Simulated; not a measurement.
# Band-structure calculation of Cs2HgF4

System: Cs2HgF4 (I4/mmm, 7 atoms in the cell).
Method: DFT, PBE with spin-orbit coupling, plane waves, PAW.

The structure derives from a Materials Project entry. The geometry comes from this level: r2SCAN. Figures and captions count atoms from 1; the log counts them from 0 in places.

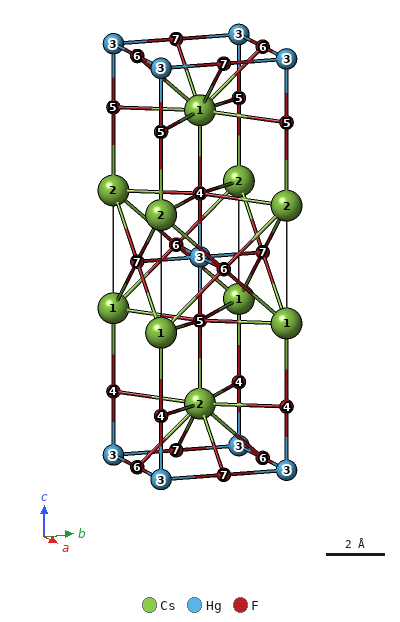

Figure 1. The structure as given in the input (ball-and-stick view of the cell 2 times as large as that of the calculation, set on its symmetry axes, seen slightly off an axis; atoms are numbered from 1 in the order of the input). An atom can appear more than once, as a periodic image.

### Input
```yaml
crystal:
  lattice:
    - [-2.3217519671, 2.3217519671, 7.2544677255]
    - [2.3217519671, -2.3217519671, 7.2544677255]
    - [2.3217519671, 2.3217519671, -7.2544677255]
  atoms:
    - { symbol: Cs, position: [0.3567690678, 0.3567690678, 0.0] }
    - { symbol: Cs, position: [0.6432309322, 0.6432309322, 0.0] }
    - { symbol: Hg, position: [0.0, 0.0, 0.0] }
    - { symbol: F, position: [0.1545586455, 0.1545586455, 0.0] }
    - { symbol: F, position: [0.8454413545, 0.8454413545, 0.0] }
    - { symbol: F, position: [0.0, 0.5, 0.5] }
    - { symbol: F, position: [0.5, 0.0, 0.5] }
kpoints:
  mp_grid: { grid: [8, 8, 8] }
  band_path:
    path:
      - [0.0, 0.0, 0.0]
      - [0.0, 0.0, 0.5]
      - [0.25, 0.25, 0.25]
      - [0.0, 0.5, 0.0]
      - [0.5, 0.5, -0.5]
      - [0.2756071088, 0.7243928912, -0.2756071088]
      - [-0.2756071088, 0.2756071088, 0.2756071088]
      - [-0.0512142177, 0.0512142177, 0.5]
      - [0.5, 0.5, -0.0512142177]
      - [0.234375, 0.234375, 0.265625]
      - [-0.1102428435, 0.1102428435, 0.1102428435]
    npoints: 1
hamiltonian:
  xc: pbe
scf:
  occupations: { method: fixed }
  n_extra_bands: 10
magnetization:
  noncollinear: true
  spin_orbit: true
output:
  forces: true
  stress: true
  eigenvalues: true
```

Machine: 4 threads of Arm Neoverse V1, 24 GiB of memory available, shared host.

Launch command:
```bash
dft run input.yaml --threads 4 --pin off --max-ram 5529MiB --backend cpu --events-out ev --progress --plain --runs-dir out
```

### Output
```
basis.fft_grid_basis auto: the FFT boxes are laid along the combinations [[1, 0, 1], [0, 1, 1], [0, 0, 1]] of the cell's own vectors, 4.644, 4.644 and 7.963 Å long. The dense box has 32×32×54 points. Along the cell's own vectors, as sized, it would have 54×54×54, 2.85 times as many. Of the 16 symmetry operations that the crystal satisfies within crystal.symmetry.tolerance (time reversal apart; of a slab, those that keep its plane) the dense box along the cell's own vectors carries 16, and the one as laid loses 12 of those. basis.fft_grid_basis: typed keeps the cell's own vectors: state it where this run's energies or levels are differenced outside the engine with another run's, or held beside a run that keeps those vectors.
scf.n_extra_bands = 10 over 66 filled bands (N_el = 66.0): the run solves 76 bands
Engine: dft, aarch64-unknown-linux-gnu
Pseudopotentials: kind: paw_fr
Pseudopotential: Cs, paw_fr, valence charge 9, recommended cutoff 420 eV (normal), Cs.paw#standard-fr
Pseudopotential: Hg, paw_fr, valence charge 20, recommended cutoff 420 eV (normal), Hg.paw#standard-fr
Pseudopotential: F, paw_fr, valence charge 7, recommended cutoff 420 eV (normal), F.paw#standard-fr
Functional definition: PBE
  parameter kappa = 0.804
  parameter beta = 0.06672455060314922
  exchange = pbe_x(kappa = kappa, mu = beta*pi^2/3)
  correlation = pbe_c(beta = beta)
non-collinear run that drives no moment, with spin-orbit: no starting moment large enough to seed its density (crystal.atoms[].spin), no starting occupations that ask for one, no magnetisation constraint and no magnetic field, so the semilocal B_xc is pinned to zero
Crystal: 7 atoms, lattice volume = 156.422 Å³
Basis set: ecut = 420 eV, 3057 PW (Γ), FFT grids on a1+a3, a2+a3, a3, exchange–correlation on 64×64×108 points (8 copies of the dense FFT grid, shifted against one another)
Bands: 76, of which v1, the nominal top of the filled ones, is band 66 counted from 1 (65 counted from 0)
Symmetry: 16 space group operations + 16 with time reversal
Magnetic group: BNS 139.532 (UNI 1192), of the structure as read, at distance tolerance 5.4e-5 Å
k-points: 59 of 512
Projection manifold: j_resolved (fully-relativistic pseudo-atomic orbitals)
Non-local potential: Cs, projectors of the file, l = 0: 3, l = 1: 4, l = 2: 4, l = 3: 4
Non-local potential: Hg, projectors of the file, l = 0: 3, l = 1: 4, l = 2: 4, l = 3: 2
Non-local potential: F, projectors of the file, l = 0: 2, l = 1: 4, l = 2: 2
PAW form: soft (Blöchl's): semilocal exchange-correlation on the pseudo side does not see the compensation charge
PAW one-centre angular grid: Cs, 194 points (default); XC on 64 Gauss nodes
PAW one-centre angular grid: Hg, 590 points (default); XC on 64 Gauss nodes
PAW one-centre angular grid: F, 110 points (default); XC on 64 Gauss nodes
Initial density: superposition of atomic densities (chi_scale 0.1, normalization cell, long waves kept (reshape's long-wave potential 0.11 eV rms))
Initial wavefunctions: pseudopotential atomic-orbital guess
Functional: x = pbe(κ = 0.804, μ = 0.2195149727645171), c = pbe(β = 0.06672455060314922)
SCF iter   1: F=—  HF=-28452.628100 eV  |F-HF|=—  |Δ(HF+E_count)|=         —  Δρ=1.80e-1  dr2=4.50e1  dr2_m=0.00e0 (ungated)  ethr=3.10e-3  |M|=0.00e0 ∫|m|=0.00e0 μB  |m|>n=0.0e0 m-floor=0.0e0 τ_xc=0.0e0  β_m=0.30  ⟨swp⟩=7.3  Hψ=9726  notcnv=0  defer=290
preconditioner: auto → Resta (q_TF=auto, 2.363 Å⁻¹)  ε∞=4.6  [insulator: Δε(μ)=0.144 eV  Ē_g=11.457 eV  n_scr=32 (ndim 8)  ℏωp=21.8 eV  f_vac=0.045  ε∞_Penn≈4.6]
spin=Noncollinear: Resta preconditioning applied to the charge; magnetization (m_x, m_y, m_z) channels mix plain (no charge-response kernel on spin).
SCF iter   2: F=—  HF=-28443.004572 eV  |F-HF|=—  |Δ(HF+E_count)|=    9.62e0  Δρ=4.13e-2  dr2=3.88e0  dr2_m=0.00e0 (ungated)  ethr=3.10e-3  |M|=0.00e0 ∫|m|=0.00e0 μB  |m|>n=0.0e0 m-floor=0.0e0 τ_xc=0.0e0  β_m=0.34  ⟨swp⟩=4.2  Hψ=5602  notcnv=0  defer=278
SCF iter   3: F=—  HF=-28442.130426 eV  |F-HF|=—  |Δ(HF+E_count)|=   8.74e-1  Δρ=2.20e-2  dr2=1.22e0  dr2_m=0.00e0 (ungated)  ethr=3.10e-3  |M|=0.00e0 ∫|m|=0.00e0 μB  |m|>n=0.0e0 m-floor=0.0e0 τ_xc=0.0e0  β_m=0.61  ⟨swp⟩=2.0  Hψ=3741  notcnv=0  defer=264
SCF iter   4: F=—  HF=-28441.739994 eV  |F-HF|=—  |Δ(HF+E_count)|=   3.90e-1  Δρ=6.63e-3  dr2=9.88e-2  dr2_m=0.00e0 (ungated)  ethr=1.84e-3  |M|=0.00e0 ∫|m|=0.00e0 μB  |m|>n=0.0e0 m-floor=0.0e0 τ_xc=0.0e0  β_m=0.69  ⟨swp⟩=3.3  Hψ=4375  notcnv=0  defer=322
SCF iter   5: F=—  HF=-28441.727280 eV  |F-HF|=—  |Δ(HF+E_count)|=   1.27e-2  Δρ=4.53e-3  dr2=2.27e-2  dr2_m=0.00e0 (ungated)  ethr=1.50e-4  |M|=0.00e0 ∫|m|=0.00e0 μB  |m|>n=0.0e0 m-floor=0.0e0 τ_xc=0.0e0  β_m=0.68  ⟨swp⟩=3.8  Hψ=4496  notcnv=0  defer=350
SCF iter   6: F=—  HF=-28441.727151 eV  |F-HF|=—  |Δ(HF+E_count)|=   1.29e-4  Δρ=2.17e-3  dr2=5.41e-3  dr2_m=0.00e0 (ungated)  ethr=3.43e-5  |M|=0.00e0 ∫|m|=0.00e0 μB  |m|>n=0.0e0 m-floor=0.0e0 τ_xc=0.0e0  β_m=0.68  ⟨swp⟩=3.0  Hψ=4070  notcnv=0  defer=354
SCF iter   7: F=—  HF=-28441.727985 eV  |F-HF|=—  |Δ(HF+E_count)|=   8.34e-4  Δρ=7.77e-4  dr2=7.00e-4  dr2_m=0.00e0 (ungated)  ethr=8.20e-6  |M|=0.00e0 ∫|m|=0.00e0 μB  |m|>n=0.0e0 m-floor=0.0e0 τ_xc=0.0e0  β_m=0.82  ⟨swp⟩=3.9  Hψ=3126  notcnv=0  defer=358
SCF iter   8: F=—  HF=-28441.728202 eV  |F-HF|=—  |Δ(HF+E_count)|=   2.17e-4  Δρ=1.38e-4  dr2=2.29e-5  dr2_m=0.00e0 (ungated)  ethr=1.06e-6  |M|=0.00e0 ∫|m|=0.00e0 μB  |m|>n=0.0e0 m-floor=0.0e0 τ_xc=0.0e0  β_m=0.91  ⟨swp⟩=2.4  Hψ=3264  notcnv=0  defer=354
SCF iter   9: F=—  HF=-28441.728383 eV  |F-HF|=—  |Δ(HF+E_count)|=   1.81e-4  Δρ=1.47e-5  dr2=3.54e-7  dr2_m=0.00e0 (ungated)  ethr=3.46e-8  |M|=0.00e0 ∫|m|=0.00e0 μB  |m|>n=0.0e0 m-floor=0.0e0 τ_xc=0.0e0  β_m=0.96  ⟨swp⟩=2.0  Hψ=3799  notcnv=0  defer=354
SCF iter  10: F=-28441.728383 eV  HF=-28441.728383 eV  |F-HF|=7.72e-9  |Δ(HF+E_count)|=   2.74e-7  Δρ=2.91e-6  dr2=1.85e-8  dr2_m=0.00e0 (ungated)  ethr=1.52e-10  |M|=0.00e0 ∫|m|=0.00e0 μB  |m|>n=0.0e0 m-floor=0.0e0 τ_xc=0.0e0  ⟨swp⟩=17.6  Hψ=12986  notcnv=0
SCF 1 converged in 10 iterations: F = -28441.728383 eV  dr2 = 1.85e-8
  greatest PAW one-centre occupation: 1.000 electrons in one spin orbital (limit 2), on the Hg atom at site 2 (counted from 0), in its partial waves of l = 0
```

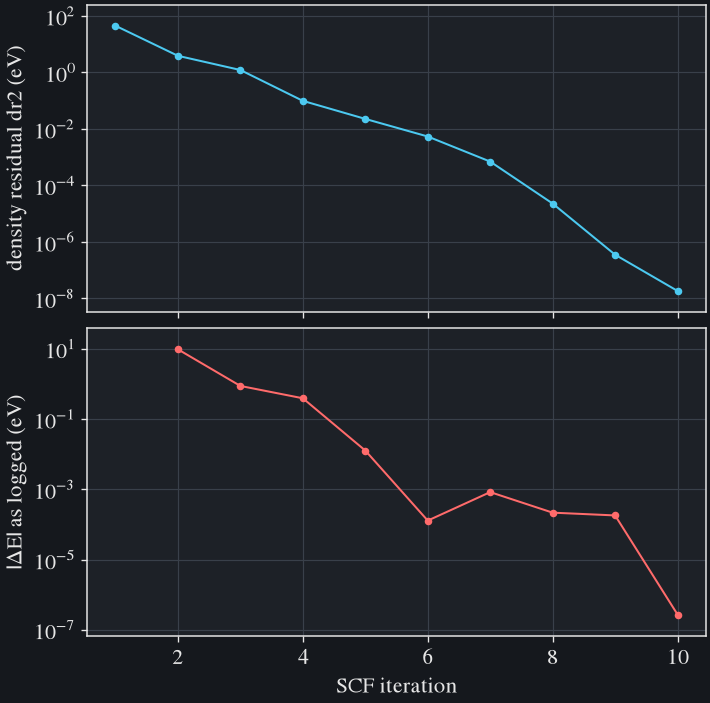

Figure 2. Convergence of the self-consistent field: density residual dr2 and size of the energy change against the SCF iteration. The residual falls at every step.

```
NSCF: frozen V_eff on 11 k-points
SCF converged after 10 iterations
Magnetization: |M| = 0.0000 μB,  M = (+0.0000, +0.0000, +0.0000) μB
Absolute magnetization: 0.0000 μB (∫|m|)
  site 0: m = (+0.0000, +0.0000, +0.0000) μB, |m| = 0.0000 μB  (R = 1.21 Å)
  site 1: m = (+0.0000, +0.0000, +0.0000) μB, |m| = 0.0000 μB  (R = 1.21 Å)
  site 2: m = (+0.0000, +0.0000, +0.0000) μB, |m| = 0.0000 μB  (R = 0.93 Å)
  site 3: m = (+0.0000, +0.0000, +0.0000) μB, |m| = 0.0000 μB  (R = 0.93 Å)
  site 4: m = (+0.0000, +0.0000, +0.0000) μB, |m| = 0.0000 μB  (R = 0.93 Å)
  site 5: m = (+0.0000, +0.0000, +0.0000) μB, |m| = 0.0000 μB  (R = 0.96 Å)
  site 6: m = (+0.0000, +0.0000, +0.0000) μB, |m| = 0.0000 μB  (R = 0.96 Å)
Free energy (F): -28441.728383 eV
Harris-Foulkes:  -28441.728383 eV  (|F-HF|=7.72e-9)
Internal energy: -28441.728383 eV  (E = F + TS)
E sigma→0 (E₀):  -28441.728383 eV
Fermi energy:    4.709936 eV
--- Per-component energies (eV) ---
  E_band       = -707.503282
  E_kinetic    = 1714.596070
  E_local      = -7891.573733  (includes V_loc(G=0)·N_el)
  E_nonlocal   = 415.250233
  E_hartree    = 3358.983800
  E_xc         = -889.288082
  E_vxc        = -925.547257  (∫ρ·V_xc dr)
  E_paw        = -20917.604010  (= ΣΔE_a)
  E_vpaw       = -738.209151  (= ΣTr[D̂ρ^β])
  E_aug_tail   = 0.009224  (compensation charges beyond the density's cutoff)
  E_ewald      = -4232.101886
  E_smearing   = -0.000000  (= −TS)
  E_closure    = -0.000000  (closes the sum)
  Σ components = -28441.728383   (vs F -28441.728383, Δ=0.00e0)
--- Forces (eV/Å), atoms counted from 1 ---
  atom   1  Cs     0.00000000     0.00000000    -0.05306444
  atom   2  Cs     0.00000000    -0.00000000     0.05306444
  atom   3  Hg     0.00000000     0.00000000     0.00000000
  atom   4  F      0.00000000     0.00000000     0.19636194
  atom   5  F     -0.00000000     0.00000000    -0.19636194
  atom   6  F      0.00000000     0.00000000    -0.00000000
  atom   7  F     -0.00000000     0.00000000    -0.00000000
  max |Σ_I F_I| component: 5.55e-17 eV/Å
--- Stress (GPa, compression-positive) ---
        2.200008       0.000000       0.000000
        0.000000       2.200008       0.000000
        0.000000      -0.000000       2.096176
  P = ⅓ Tr σ = 2.1654 GPa (21.654 kbar)
--- Band table (eV; the first three rows and the last of 59) ---
  k-point 0: bands = ["-107.2287", "-107.2287", "-69.3543", "-69.3543", "-51.1546", "-51.1546", "-51.1521", "-51.1521", "-16.6327", "-16.6327", "-16.4158", "-16.4158", "-16.0689", "-16.0689", "-15.9842", "-15.9842", "-14.6321", "-14.6321", "-14.5878", "-14.5878", "-2.8107", "-2.8107", "-2.5706", "-2.5706", "-1.4468", "-1.4468", "-1.1575", "-1.1575", "-1.0739", "-1.0739", "-0.9293", "-0.9293", "-0.9002", "-0.9002", "-0.5110", "-0.5110", "0.4874", "0.4874", "1.0248", "1.0248", "1.0298", "1.0298", "1.2457", "1.2457", "1.4421", "1.4421", "1.5955", "1.5955", "2.2166", "2.2166", "2.3059", "2.3059", "2.3600", "2.3600", "2.6279", "2.6279", "2.7590", "2.7590", "2.7902", "2.7902", "2.7980", "2.7980", "3.1121", "3.1121", "3.1595", "3.1595", "6.6630", "6.6630", "10.5630", "10.5630", "10.7380", "10.7380", "11.2890", "11.2890", "11.6934", "11.6934"]
  k-point 1: bands = ["-107.2287", "-107.2287", "-69.3543", "-69.3543", "-51.1546", "-51.1546", "-51.1521", "-51.1521", "-16.6035", "-16.6035", "-16.4174", "-16.4174", "-16.0639", "-16.0639", "-15.9826", "-15.9826", "-14.6335", "-14.6335", "-14.5992", "-14.5992", "-2.8190", "-2.8190", "-2.5882", "-2.5882", "-1.4677", "-1.4677", "-1.1939", "-1.1939", "-1.0869", "-1.0869", "-0.9668", "-0.9668", "-0.8914", "-0.8914", "-0.6951", "-0.6951", "0.4233", "0.4233", "0.6029", "0.6029", "0.7036", "0.7036", "0.9103", "0.9103", "1.6592", "1.6592", "2.0568", "2.0568", "2.3016", "2.3016", "2.3935", "2.3935", "2.4919", "2.4919", "2.5764", "2.5764", "2.6772", "2.6772", "2.8341", "2.8341", "2.8862", "2.8862", "3.0945", "3.0945", "3.5459", "3.5459", "7.0039", "7.0039", "10.7299", "10.7299", "10.9100", "10.9100", "11.6169", "11.6169", "11.9512", "11.9512"]
  k-point 2: bands = ["-107.2287", "-107.2287", "-69.3543", "-69.3543", "-51.1547", "-51.1547", "-51.1521", "-51.1521", "-16.5319", "-16.5319", "-16.4210", "-16.4210", "-16.0539", "-16.0539", "-15.9822", "-15.9822", "-14.6308", "-14.6308", "-14.6230", "-14.6230", "-2.8622", "-2.8622", "-2.6409", "-2.6409", "-1.5988", "-1.5988", "-1.3620", "-1.3620", "-1.1463", "-1.1463", "-1.0909", "-1.0909", "-0.9648", "-0.9648", "-0.9268", "-0.9268", "0.0123", "0.0123", "0.1731", "0.1731", "0.4099", "0.4099", "0.6993", "0.6993", "1.8351", "1.8351", "2.3550", "2.3550", "2.4212", "2.4212", "2.4744", "2.4744", "2.6171", "2.6171", "2.7115", "2.7115", "2.7525", "2.7525", "2.8462", "2.8462", "3.0773", "3.0773", "3.5496", "3.5496", "4.0929", "4.0929", "7.8625", "7.8625", "11.0320", "11.0320", "11.2109", "11.2109", "11.9715", "11.9715", "12.3160", "12.3160"]
  k-point 58: bands = ["-107.2287", "-107.2287", "-69.3543", "-69.3543", "-51.1546", "-51.1546", "-51.1521", "-51.1521", "-16.6212", "-16.6212", "-16.4158", "-16.4158", "-16.0521", "-16.0521", "-16.0216", "-16.0216", "-14.6059", "-14.6059", "-14.6046", "-14.6046", "-2.7720", "-2.7720", "-2.5724", "-2.5724", "-1.3279", "-1.3279", "-1.2635", "-1.2635", "-1.2245", "-1.2245", "-0.9571", "-0.9571", "-0.7275", "-0.7275", "-0.4977", "-0.4977", "0.3274", "0.3274", "1.0018", "1.0018", "1.0264", "1.0264", "1.2451", "1.2451", "1.4400", "1.4400", "2.0033", "2.0033", "2.2186", "2.2186", "2.2751", "2.2751", "2.3048", "2.3048", "2.3674", "2.3674", "2.7169", "2.7169", "2.7853", "2.7853", "2.8886", "2.8886", "3.0614", "3.0614", "3.0775", "3.0775", "7.0543", "7.0543", "9.9621", "9.9621", "10.4052", "10.4052", "11.5028", "11.5028", "12.2527", "12.2527"]
```

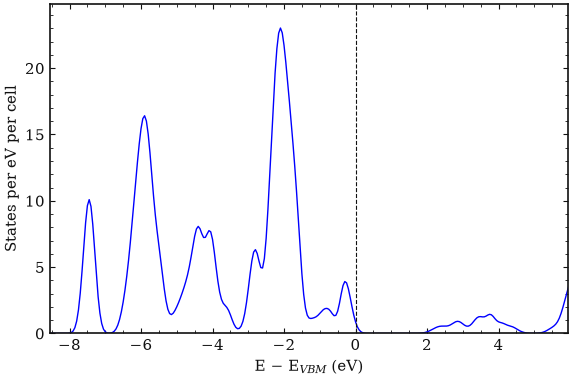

Figure 3. Density of states (the curve is built from the levels of the k mesh with Gaussians 0.3 eV wide, which also blur the band edges), with energies from the valence-band top. There is a gap of 1.95 eV on the k-point mesh. Small ripples come from the finite k-point mesh.

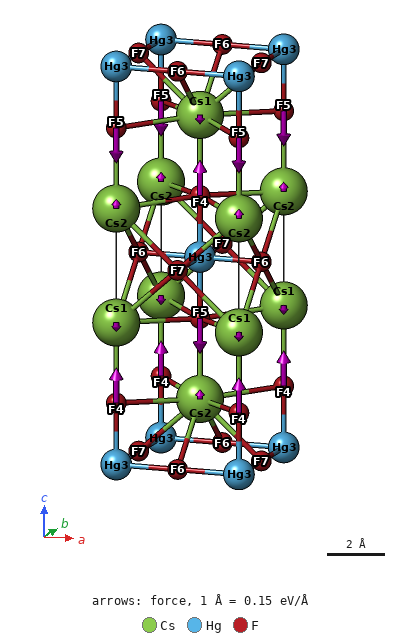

Figure 4. Forces on the atoms as pink arrows (ball-and-stick view of the cell 2 times as large as that of the calculation, set on its symmetry axes, seen slightly off an axis; atoms are numbered from 1 in the order of the input). The largest act on F4, F5 (0.20 eV/Å). The geometry is not a stationary point of this energy.

### Results in brief

```csv
quantity,value
outcome,converged
space group (tolerance 0.01 Å),I4/mmm (139)
electrons treated,66
free energy,−28441.7284 eV
Fermi energy,4.710 eV
gap on the k-point mesh,1.95 eV
net moment of the cell,0.00 μB
integrated absolute moment,0.00 μB
pressure,2.17 GPa
largest force (length of the vector),0.196 eV/Å
wall time,68 s (CPU time 4.5 min)
peak memory,1.6 GiB
```
